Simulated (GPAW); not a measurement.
## How Hf absorbs and reflects light

Aim: the dielectric function of Hf, and the optical constants that follow from it.

Calculated with GPAW 26.7.0; DFT, PBE, plane-wave PAW (GPAW data sets), scalar-relativistic, RPA, optical limit.

### 1. The structure

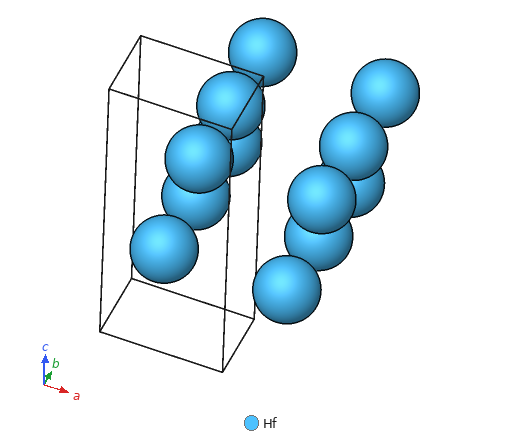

The cell as given, from a free direction (hafnium blue). 2×3×1 cells are drawn.

Coordinates:

```cif
data_structure
_symmetry_space_group_name_H-M 'P6_3/mmc'
_symmetry_Int_Tables_number 194
_cell_length_a 3.1967
_cell_length_b 3.1967
_cell_length_c 5.0578
_cell_angle_alpha 90.000
_cell_angle_beta 90.000
_cell_angle_gamma 120.000
_cell_volume 44.76
loop_
_atom_site_label
_atom_site_type_symbol
_atom_site_symmetry_multiplicity
_atom_site_Wyckoff_symbol
_atom_site_fract_x
_atom_site_fract_y
_atom_site_fract_z
_atom_site_occupancy
Hf1 Hf 2 c 0.66667 0.33333 0.75000 1
```

### 2. Bands for the response

The response needs many more empty bands than the density does.

This step: DFT, PBE, plane-wave PAW (GPAW data sets), scalar-relativistic, bands at fixed density (GPAW 26.7.0).

File nscf.py:

```python
from ase.dft.bandgap import bandgap
from gpaw import GPAW, FermiDirac

calc = GPAW('gs.gpw').fixed_density(kpts={'size': (18, 18, 9), 'gamma': True}, nbands=53, convergence={'bands': 47},
                                    occupations=FermiDirac(0.05), txt='nscf.txt')
print('gap (eV)', bandgap(calc, output=None)[0])
print('direct gap (eV)', bandgap(calc, direct=True, output=None)[0])
print('top band over the Fermi level (eV)', min(calc.get_eigenvalues(kpt=k)[46] for k in range(len(calc.get_ibz_k_points()))) - calc.get_fermi_level())
calc.write('full.gpw', mode='all')
```

The run is started by

```
> OMP_NUM_THREADS=1 python nscf.py
```

Numbers of over 12 decimals in the logs are rounded to 6 here.

The program printed:

```text
Diagonalizing LCAO Hamiltonian
Converting LCAO to pw mode
convergence criteria:
- Maximum integral of absolute [eigenst]ate change: 4e-08 eV^2 / valence electron
maximum number of iterations: 150

SCF iterations
|iter     |      energy | eigst |  dens |
|iter:   1||             | +3.53 |       |
|iter:   2||             | +2.21 |       |
|iter:   3||             | +1.04 |       |
|iter:   4||             | -0.27 |       |
|iter:   5||             | -1.29 |       |
|iter:   6||             | -2.47 |       |
|iter:   7||             | -3.46 |       |
|iter:   8||             | -4.62 |       |
|iter:   9||             | -5.58 |       |
|iter:  10||             | -6.66 |       |
|iter:  11||             | -7.31 |       |
|iter:  12||             | -7.86c|       |
SCF steps: 12
  __  _  _
 | _ |_)|_||  |
 |__||  | ||/\| - 26.7.0

Versions:
  Python: 3.12.14
  ASE:    3.29.0
  Numpy:  2.5.5
  Scipy:  1.18.1
  Libxc:  7.0.0

Input parameters:
  mode=PW(ecut=500.0),
  convergence={'bands': 47},
  gpts=array([18, 18, 27]),
  kpts=MonkhorstPack(size=(18, 18, 9), gamma=True),
  maxiter=150,
  nbands=53,
  occupations=Occupations(name='fermi-dirac', width=0.05, fixmagmom=False),
  parallel={},
  xc=XC(name='PBE')

--- standard output ---
gap (eV) 0.0
direct gap (eV) 0.0
top band over the Fermi level (eV) 35.752758
```

The job ended after 5.8 min (1 thread of Intel Xeon at 2.70GHz, shared host; peak memory 0.49 GiB).

### 3. Dielectric function, RPA

Transitions between filled and empty bands, summed over the zone, give the optical response, so mesh, band count and broadening shape it.

The induced potential is part of this response.

This step: DFT, PBE, plane-wave PAW (GPAW data sets), scalar-relativistic, RPA, optical limit (GPAW 26.7.0).

File df.py:

```python
from gpaw.response.df import DielectricFunction

df = DielectricFunction('full.gpw', frequencies={'type': 'nonlinear', 'domega0': 0.03, 'omega2': 8},
                        ecut=50,
                        eta=0.15,
                        nbands=47,
                        rate=0.05,
                        txt='df.txt')
for direction in ['x', 'z']:
    df.get_dielectric_function(xc='RPA', direction=direction, filename=f'df_{direction}.csv')
```

The run is started by

```
> OMP_NUM_THREADS=1 python df.py
```

The program printed:

```text
Using integrator: PointIntegrator
NonLinearFrequencyDescriptor(from 0.000 to 105.287 eV, 545 points)
Nonperiodic BCs:  [False False False]
Using integrator: PointIntegrator
NonLinearFrequencyDescriptor(from 0.000 to 105.287 eV, 545 points)
Nonperiodic BCs:  [False False False]
Using integrator: PointIntegrator

Calculating chi0 body with:
    Ground state adapter containing:
    Number of spins: 1
    Number of kpoints: 2916
    Number of irreducible kpoints: 293
    Number of completely occupied states: 10
    Number of partially occupied states: 14

    Linear response parametrization:
    q_c: [0.0, 0.0, 0.0]
    Number of frequency points: 545
    Planewave cutoff: 50.0
    Number of bands: 47
    Number of planewaves: 35
    Broadening (eta): 0.15

Integrating chi0 body.

Symmetries of q_c:
    Direct symmetries (Uq -> q): 12
    Indirect symmetries (TUq -> q): 0
In total 12 allowed symmetries.

293 groups of equivalent kpoints. 89.951989% reduction.

Integral kind: spectral function

Calculating chi0 optical extensions with:
    Ground state adapter containing:
    Number of spins: 1
    Number of kpoints: 2916
    Number of irreducible kpoints: 293
    Number of completely occupied states: 10
    Number of partially occupied states: 14

    Linear response parametrization:
    Number of frequency points: 545
    Planewave cutoff: 50.0
    Number of bands: 47
    Number of planewaves: 35
    Broadening (eta): 0.15
Integrating chi0 head and wings.

Symmetries of q_c:
    Direct symmetries (Uq -> q): 12
    Indirect symmetries (TUq -> q): 0
In total 12 allowed symmetries.

293 groups of equivalent kpoints. 89.951989% reduction.

Integral kind: spectral function wings

Calculating drude chi0 with:
    Number of frequency points:545
    Plasma frequency decay rate: 0.05 eV

    Ground state adapter containing:
    Number of spins: 1
    Number of kpoints: 2916
    Number of irreducible kpoints: 293
    Number of completely occupied states: 10
    Number of partially occupied states: 14

Symmetries of q_c:
    Direct symmetries (Uq -> q): 12
    Indirect symmetries (TUq -> q): 0
In total 12 allowed symmetries.

293 groups of equivalent kpoints. 89.951989% reduction.

Integral kind: intraband
Plasma frequency:
[[3.5 -0.j 0.  -0.j 0.  +0.j]
 [0.  -0.j 3.5 -0.j 0.  +0.j]
 [0.  +0.j 0.  +0.j 3.84+0.j]]
```

Elapsed: 87 s, on 1 thread; peak memory 0.25 GiB.

Some rows of df_x.csv (energy; Re and Im without local fields; Re and Im with them):

```text
0.000000, 4952.780262, -0.000000, 4952.120719, -0.000000
0.460735, -24.037252, 23.918685, -24.828999, 23.793572
0.943989, 11.183673, 26.764879, 10.718935, 26.215670
1.451455, 6.675799, 24.597766, 6.513974, 23.871313
1.984998, 6.361241, 20.920873, 6.243286, 20.175038
2.546682, -0.057175, 18.471879, 0.743048, 18.097105
3.138794, -3.619432, 13.224773, -3.636050, 13.900976
3.763875, -2.054785, 9.952515, -2.195522, 9.793491
4.424758, -1.143768, 7.403621, -1.070782, 7.343132
5.124608, -0.965379, 6.031428, -0.850969, 6.023643
5.866977, -1.419919, 6.010358, -1.375398, 6.034476
6.655862, -1.334442, 4.631638, -1.299506, 4.671465
7.495775, -0.909518, 3.332848, -0.932383, 3.417599
8.391833, -0.637167, 3.298116, -0.677290, 3.387723
9.349861, 0.292031, 4.574819, 0.157396, 4.578545
10.376517, -2.822544, 2.496820, -2.875653, 2.641859
11.479449, -1.545987, 1.105525, -1.683392, 1.205545
12.667487, -0.755061, 0.783249, -0.916849, 0.847046
13.950874, -0.458282, 0.584751, -0.612381, 0.614915
```

The Im ε has structure finer than the step of the table below, so its rows give means over 1 eV, whole bins alone (the curve runs from 0.305 to 14.0 eV). Peaks (eV: height): E ∥ x 0.9: 26.8; E ∥ z 0.8: 49.8, 1.7: 34.2.

Sum at mesh points, not converged in k. Im ε against photon energy; means over each step:

```tsv
photon energy (eV)	E ∥ x	E ∥ z
1	24.0	37.5
2	20.2	26.8
3	14.9	13.4
4	8.68	9.36
5	6.70	6.11
6	5.63	5.42
7	4.14	3.93
8	3.45	2.24
9	3.68	2.96
10	4.08	4.28
11	1.73	1.99
12	1.03	1.10
13	0.864	0.652
```

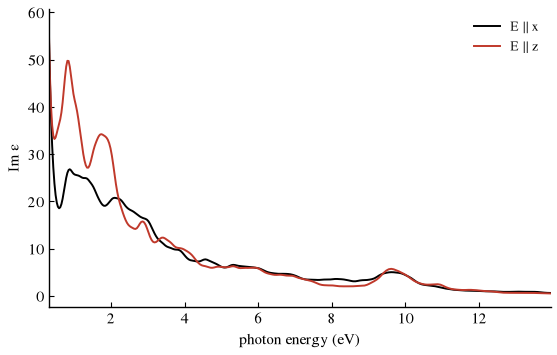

Im ε against photon energy.

Values under 1 per cm are given as 1; sum at mesh points, not converged in k. Absorption coefficient against photon energy:

```tsv
photon energy (eV)	E ∥ x (1/cm)	E ∥ z (1/cm)
1.01	3.0e5	4.4e5
1.99	5.5e5	8.8e5
3.02	9.3e5	9.5e5
3.98	9.9e5	1.1e6
4.98	1.0e6	1.0e6
6.02	1.2e6	1.3e6
6.99	1.3e6	1.3e6
8.03	1.2e6	1.1e6
9.02	1.2e6	8.4e5
10.03	2.0e6	2.0e6
11.03	1.8e6	1.9e6
12.02	1.5e6	1.6e6
13.00	1.3e6	1.3e6
```

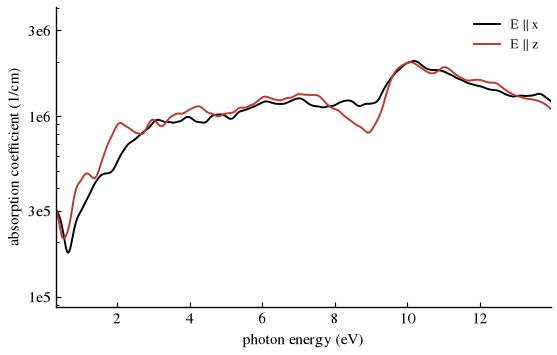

Absorption coefficient, plotted against photon energy.

Sum at mesh points, not converged in k. Table of reflectivity at normal incidence by photon energy; read off at these points:

```tsv
photon energy (eV)	E ∥ x (%)	E ∥ z (%)
0.50	71.3	62.3
0.88	54.0	64.7
1.00	53.4	63.4
1.50	52.8	56.5
2.00	50.1	64.7
2.10	51.0	65.5
2.50	51.3	56.5
3.00	53.2	56.3
3.10	53.8	54.2
3.50	49.1	51.9
4.00	48.0	52.1
4.50	40.8	49.6
5.00	40.1	42.4
5.50	38.9	41.7
6.00	40.5	44.8
6.12	41.3	46.0
6.50	38.1	42.3
7.00	39.6	44.4
7.50	33.0	46.2
8.00	29.6	36.3
8.50	29.9	23.6
9.00	25.0	15.0
9.50	32.7	29.8
10.00	45.7	45.5
10.50	53.7	49.7
11.00	56.1	52.5
11.25	57.1	58.2
11.50	55.4	55.4
12.00	51.0	53.7
12.50	48.1	58.9
12.59	47.8	59.3
13.00	41.0	52.3
13.50	40.9	47.6
13.77	46.2	47.6
```

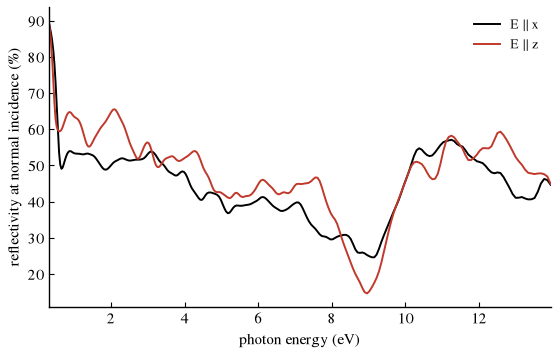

Reflectivity at normal incidence against photon energy.

The Im ε, E ∥ x has structure finer than the step of the table below, so its rows give means over 1 eV, whole bins alone (the curve runs from 0.305 to 14.0 eV). Peaks (eV: height): without local fields 0.9: 27.4; with local fields 0.9: 26.8.

Sum at mesh points, not converged in k. The Im ε, E ∥ x by photon energy; means over each step:

```tsv
photon energy (eV)	without local fields	with local fields
1	24.5	24.0
2	20.8	20.2
3	14.7	14.9
4	8.79	8.68
5	6.71	6.70
6	5.60	5.63
7	4.06	4.14
8	3.37	3.45
9	3.62	3.68
10	4.00	4.08
11	1.60	1.73
12	0.952	1.03
13	0.814	0.864
```

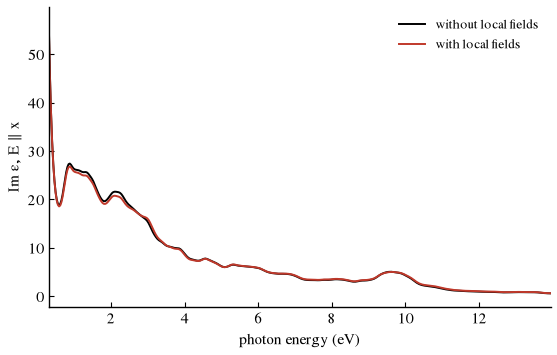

Im ε, E ∥ x, plotted against photon energy.

The loss function −Im 1/ε at q → 0 has structure finer than the step of the table below, so its rows give means over 1 eV, whole bins alone (the curve runs from 0.305 to 14.0 eV). Peaks (eV: height): E ∥ x 8.6: 0.321; E ∥ z 8.6: 0.491.

Sum at mesh points, not converged in k. Loss function −Im 1/ε at q → 0 against energy loss; means over each step:

```tsv
energy loss (eV)	E ∥ x	E ∥ z
1	0.0367	0.0263
2	0.0473	0.0367
3	0.0666	0.0704
4	0.111	0.0912
5	0.145	0.146
6	0.167	0.159
7	0.220	0.195
8	0.280	0.355
9	0.276	0.348
10	0.178	0.179
11	0.227	0.230
12	0.388	0.321
13	0.624	0.538
```

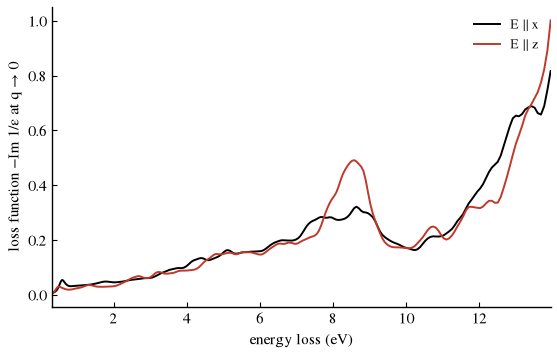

Loss function −Im 1/ε at q → 0, plotted against energy loss.

Optical constants at common wavelengths, from n + ik = √ε:

```tsv
wavelength (nm)	n x	k x	R (%) x	1/α x	n z	k z	R (%) z	1/α z
1064	4.29	2.941	53.2	29 nm	4.21	4.077	61.5	21 nm
633	3.69	2.695	49.6	19 nm	3.68	4.352	64.0	12 nm
532	3.29	2.995	51.9	14 nm	2.39	3.639	61.4	12 nm
450	2.87	2.957	51.6	12 nm	2.54	2.939	52.0	12 nm
405	2.49	3.057	53.7	11 nm	2.07	3.022	55.4	11 nm
308	1.73	2.404	47.7	10 nm	1.79	2.686	52.2	9.1 nm
248	1.57	1.970	40.1	10 nm	1.50	2.041	42.4	9.7 nm
```

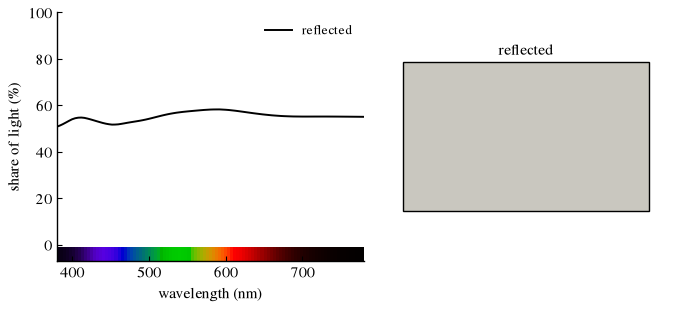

Light reflected across the visible range, with the colour that it makes of daylight (sRGB).

A polished face would reflect 57 % of daylight and look light grey (CIE x = 0.320, y = 0.339 under D65).

### 4. Outcome

In words: At this level (PBE, RPA) Hf is a metal. The mesh is too coarse to trust the carriers' weight, the reflectivity or the colour to better than tens of per cent. A polished face would reflect 57 % of daylight and look light grey (CIE x = 0.320, y = 0.339 under D65). The carriers' damping of 0.05 eV is typed, not computed; it shapes the response at the lowest energies. Spin-orbit coupling is left out although heavy atoms are present. In this version of GPAW the matrix elements of the optical limit are incomplete, which can lower ε − 1 by up to a tenth where first-row anions or d states rule, and shift it by more in d metals. GPAW's carrier term has the form −ωp²/(ω + i·rate)², which damps like twice the rate and fails at low energy, so the curves leave the lowest energies out. The sum runs over mesh points 0.14 Å⁻¹ apart with no interpolation, so peaks are partly noise of the mesh, and the Drude plasma energy, a sum over the Fermi surface, isn't converged.

[Machine, clock and banner lines and Python warnings are left out of the logs.]

[Logs are printed without paths, hosts, clocks, repeated set-up lines and the standing remarks that a program may print on its own settings, such as how far it seeks lower states.]

[Hosts, paths, dates, database ids (printed as entryN), source tags and the programs' standing remarks are cut or masked in the printed files.]
